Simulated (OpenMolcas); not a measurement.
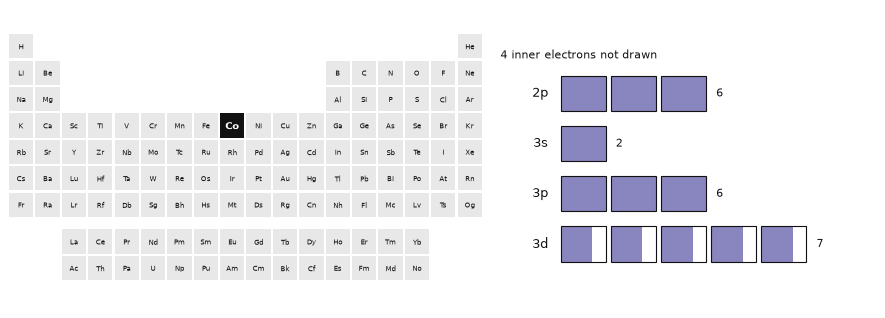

Fig. 1: Left, the place of cobalt in the periodic table; right, the outer shells of the leading configuration of the lowest level: a box for each of the 2l + 1 orbitals, shaded by the share of the shell that is filled, with the electron count at the right.

## Multiconfigurational calculation for Co²⁺ (part 1 of 2)

- system: Co²⁺, among 6 point charges of −2.2 e at 1.84 Å, tetragonal octahedron (D4h), axial distortion 1.07, whose field is part of the energies.
- method: state-averaged CASSCF, active space 7 electrons in the shell 3d, basis ANO-RCC-VDZP, DKH2 scalar Hamiltonian, spin-orbit coupling by RASSI with atomic mean-field integrals (OpenMolcas)

The input:
```
&GATEWAY
Coord
1

Co 0.0 0.0 0.0
Basis=ANO-RCC-VDZP
Group=XYZ
NoMove
AngMom=0.0 0.0 0.0
AMFI
XField
3 Angstrom 0
1.840000 0.000000 0.000000 -2.200000
0.000000 1.840000 0.000000 -2.200000
0.000000 0.000000 1.968800 -2.200000
&SEWARD
&RASSCF
FileOrb=start.orb
Symmetry=1
Spin=4
nActEl=7 0 0
Inactive=3 6
Ras2=5 0
CIRoot=10 10 1
SDav=10
CIMx=300
Iter=120 100
PrWF=0.3
OrbListing=Nothing
MaxOrb=0
SupSym
1
10 4 5 6 7 8 11 12 13 14 15
0
LevShft=1.5
>>> COPY $Project.JobIph JOB001
&RASSCF
FileOrb=start.orb
Symmetry=1
Spin=2
nActEl=7 0 0
Inactive=3 6
Ras2=5 0
CIRoot=40 40 1
SDav=40
CIMx=300
Iter=120 100
PrWF=0.3
OrbListing=Nothing
MaxOrb=0
SupSym
1
10 4 5 6 7 8 11 12 13 14 15
0
>>> COPY $Project.JobIph JOB002
&RASSI
NrOfJobIphs=2 10 40
1 2 3 4 5 6 7 8 9 10
1 2 3 4 5 6 7 8 9 10 11 12 13 14 15 16 17 18 19 20 21 22 23 24 25 26 27
28 29 30 31 32 33 34 35 36 37 38 39 40
IphNames
JOB001
JOB002
EJob
SpinOrbit
DIPRint=1.0
SOCoupling=1000.0
Subsets=2
Property=9
'ANGMOM' 1 'ANGMOM' 2 'ANGMOM' 3 'MLTPL  1' 1 'MLTPL  1' 2 'MLTPL  1' 3
'AMFI' 1 'AMFI' 2 'AMFI' 3
SOProperty=3
'ANGMOM' 1 'ANGMOM' 2 'ANGMOM' 3
```

The file start.orb holds starting orbitals from an earlier step. A driver script formed the levels outside the program, from RASSI's spin-orbit matrix and the active-space energies, averaged over the components of each term or state.

Command:
```bash
OMP_NUM_THREADS=1 MOLCAS_MEM=1689 MOLCAS_PROJECT=a pymolcas a.inp > a.log  # once for each step of the input, in one work folder
```

Log (extracts):
```
--- SEWARD ---
Basis set label: CO.ANO-RCC...5S4P2D1F.

      Electronic valence basis set:
      ------------------
      Associated Effective Charge  27.000000 au
      Associated Actual Charge     27.000000 au
      Nuclear Model: Point charge

      Shell  nPrim  nBasis  Cartesian Spherical Contaminant
         s      21       5        X
         p      15       4        X
         d      10       2                 X
         f       6       1                 X
                  Relativistic Douglas-Kroll-Hess integrals:
                    - DKH order of Hamiltonian: 2
                    - DKH order of Properties : 0
                  Atomic mean-field integrals
--- RASSCF ---
Wave function specifications:
      -----------------------------

      Number of closed shell electrons          18
      Number of electrons in active shells       7
      Max number of holes in RAS1 space          0
      Max nr of electrons in RAS3 space          0
      Number of inactive orbitals                9
      Number of active orbitals                  5
      Number of secondary orbitals              20
      Spin quantum number                      1.5
      State symmetry                             1
Orbital specifications:
      -----------------------

      Symmetry species                           1   2
                                                ag  au
      Frozen orbitals                            0   0
      Inactive orbitals                          3   6
      Active orbitals                            5   0
      RAS1 orbitals                              0   0
      RAS2 orbitals                              5   0
      RAS3 orbitals                              0   0
      Secondary orbitals                         7  13
      Deleted orbitals                           0   0
      Number of basis functions                 15  19
      Number of CSFs                            10
      Number of root(s) required                10
      Iter CI   SX   CI       RASSCF       Energy    max ROT     max BLB   max BLB  Level Ln srch  Step   QN
          iter iter root      energy       change     param      element    value   shift minimum  type update
 Nr of preliminary CI iterations:   1
      Total energies have been shifted. Add                -1000.00 au
        1   1    6    0  -398.37203219    0.00E+00  -1.07E-01*   8  15 1  2.74E-01*  0.00   0.00    SX    NO
        2   1    6    0  -398.39146023   -1.94E-02*  7.32E-02    6  12 2  2.21E-01*  0.14   0.00    SX    NO
        3   1    6    0  -398.40174058   -1.03E-02* -5.98E-02    5  11 2 -1.79E-01*  0.00   0.00    SX    NO
        4   1    6    0  -398.40528344   -3.54E-03*  5.67E-02    6  12 2  1.64E-01*  0.12   0.00    SX    NO
        5   1    6    0  -398.41007733   -4.79E-03* -2.38E-02    5  11 2 -1.48E-01*  0.00   0.53    LS   YES
        6   1    5    0  -398.42783129   -1.78E-02* -2.96E-03    5  11 2 -1.61E-02*  0.04   1.12    QN   YES
        7   1    4    0  -398.42802710   -1.96E-04*  1.71E-04    7  14 1 -4.27E-04*  0.05   1.00    QN   YES
        8   1    3    0  -398.42802746   -3.56E-07* -6.05E-05    7  14 1 -9.98E-05   0.05   1.36    QN   YES
        9   1    3    0  -398.42802749   -2.83E-08* -1.59E-06    5  11 2  5.13E-06   0.05   1.00    QN   YES
       10   1    2    0  -398.42802749   -1.98E-11  -3.16E-07    5  11 2  9.58E-07   0.05   1.17    QN   YES
      Convergence after 10 iterations
       11   1    2    0  -398.42802749   -2.27E-13  -3.16E-07    6  13 1  7.46E-08   0.05   1.17    QN   YES
      Natural orbitals and occupation numbers for root  1
      sym 1:   1.075542   1.924458   1.000000   1.924458   1.075542
      Natural orbitals and occupation numbers for root  2
      sym 1:   1.989581   1.010419   1.000000   1.989581   1.010419
      Natural orbitals and occupation numbers for root  3
      sym 1:   1.989581   1.989581   1.000000   1.010419   1.010419
::    RASSCF root number  1 Total energy:  -1398.48003281
::    RASSCF root number  2 Total energy:  -1398.47421781
::    RASSCF root number  3 Total energy:  -1398.47421781
::    RASSCF root number  4 Total energy:  -1398.44866513
::    RASSCF root number  5 Total energy:  -1398.44566270
::    RASSCF root number  6 Total energy:  -1398.44566270
::    RASSCF root number  7 Total energy:  -1398.41055371
::    RASSCF root number  8 Total energy:  -1398.37330232
::    RASSCF root number  9 Total energy:  -1398.37330232
::    RASSCF root number 10 Total energy:  -1398.35465758
--- RASSCF ---
Wave function specifications:
      -----------------------------

      Number of closed shell electrons          18
      Number of electrons in active shells       7
      Max number of holes in RAS1 space          0
      Max nr of electrons in RAS3 space          0
      Number of inactive orbitals                9
      Number of active orbitals                  5
      Number of secondary orbitals              20
      Spin quantum number                      0.5
      State symmetry                             1
Orbital specifications:
      -----------------------

      Symmetry species                           1   2
                                                ag  au
      Frozen orbitals                            0   0
      Inactive orbitals                          3   6
      Active orbitals                            5   0
      RAS1 orbitals                              0   0
      RAS2 orbitals                              5   0
      RAS3 orbitals                              0   0
      Secondary orbitals                         7  13
      Deleted orbitals                           0   0
      Number of basis functions                 15  19
      Number of CSFs                            40
      Number of root(s) required                40
      Iter CI   SX   CI       RASSCF       Energy    max ROT     max BLB   max BLB  Level Ln srch  Step   QN
          iter iter root      energy       change     param      element    value   shift minimum  type update
 Nr of preliminary CI iterations:   1
      Total energies have been shifted. Add                -1000.00 au
        1   1    4    0  -398.30718799    0.00E+00   6.11E-03    6  15 1 -1.27E-02*  0.00   0.00    SX    NO
        2   1    5    0  -398.30731462   -1.27E-04* -5.09E-03    4  12 2 -1.88E-02*  0.00   0.00    SX    NO
        3   1    5    0  -398.30730982    4.80E-06* -5.37E-03    4  12 2  1.63E-02*  0.00   0.00    SX    NO
        4   1    5    0  -398.30729753    1.23E-05* -5.45E-03    4  12 2 -1.71E-02*  0.00   0.00    SX    NO
        5   1    5    0  -398.30728851    9.02E-06*  3.82E-03    4  12 2  1.74E-02*  0.00   0.50    SX   YES
        6   1    5    0  -398.30751478   -2.26E-04* -1.06E-03    4  12 2 -6.74E-03*  0.00   0.72    QN   YES
        7   1    4    0  -398.30755506   -4.03E-05* -1.14E-05    5  11 2 -5.49E-05   0.00   1.01    QN   YES
        8   1    3    0  -398.30755507   -3.88E-09  -1.56E-07    4  12 2  1.67E-06   0.00   1.00    QN   YES
      Convergence after  8 iterations
        9   1    3    0  -398.30755507    6.82E-13  -1.56E-07    4  12 2  2.64E-07   0.00   1.00    QN   YES
      Natural orbitals and occupation numbers for root  1
      sym 1:   1.020117   1.933200   0.166428   1.933200   1.947055
      Natural orbitals and occupation numbers for root  2
      sym 1:   0.239825   1.932546   1.029918   1.932546   1.865165
      Natural orbitals and occupation numbers for root  3
      sym 1:   1.084564   1.915425   1.020860   1.915425   1.063726
::    RASSCF root number  1 Total energy:  -1398.40885971
::    RASSCF root number  2 Total energy:  -1398.39712133
::    RASSCF root number  3 Total energy:  -1398.38863294
::    RASSCF root number  4 Total energy:  -1398.38397781
::    RASSCF root number  5 Total energy:  -1398.38397781
::    RASSCF root number  6 Total energy:  -1398.38000216
::    RASSCF root number  7 Total energy:  -1398.38000216
::    RASSCF root number  8 Total energy:  -1398.37771452
::    RASSCF root number  9 Total energy:  -1398.36499894
::    RASSCF root number 10 Total energy:  -1398.35791721
::    RASSCF root number 11 Total energy:  -1398.35783372
::    RASSCF root number 12 Total energy:  -1398.35783372
::    RASSCF root number 13 Total energy:  -1398.34397223
::    RASSCF root number 14 Total energy:  -1398.34397223
::    RASSCF root number 15 Total energy:  -1398.34316848
::    RASSCF root number 16 Total energy:  -1398.34073359
::    RASSCF root number 17 Total energy:  -1398.33842360
::    RASSCF root number 18 Total energy:  -1398.33842360
::    RASSCF root number 19 Total energy:  -1398.33627571
::    RASSCF root number 20 Total energy:  -1398.33257264
::    RASSCF root number 21 Total energy:  -1398.32280090
::    RASSCF root number 22 Total energy:  -1398.32280090
::    RASSCF root number 23 Total energy:  -1398.31644949
::    RASSCF root number 24 Total energy:  -1398.31637874
::    RASSCF root number 25 Total energy:  -1398.31622329
::    RASSCF root number 26 Total energy:  -1398.31586670
::    RASSCF root number 27 Total energy:  -1398.31586670
::    RASSCF root number 28 Total energy:  -1398.31179935
::    RASSCF root number 29 Total energy:  -1398.26117516
::    RASSCF root number 30 Total energy:  -1398.26079258
```

(Continued in part 2.) Outcome of the run: converged.

Time and hardware: the OpenMolcas run behind this took 18 s of wall time on one thread (processor not recorded).
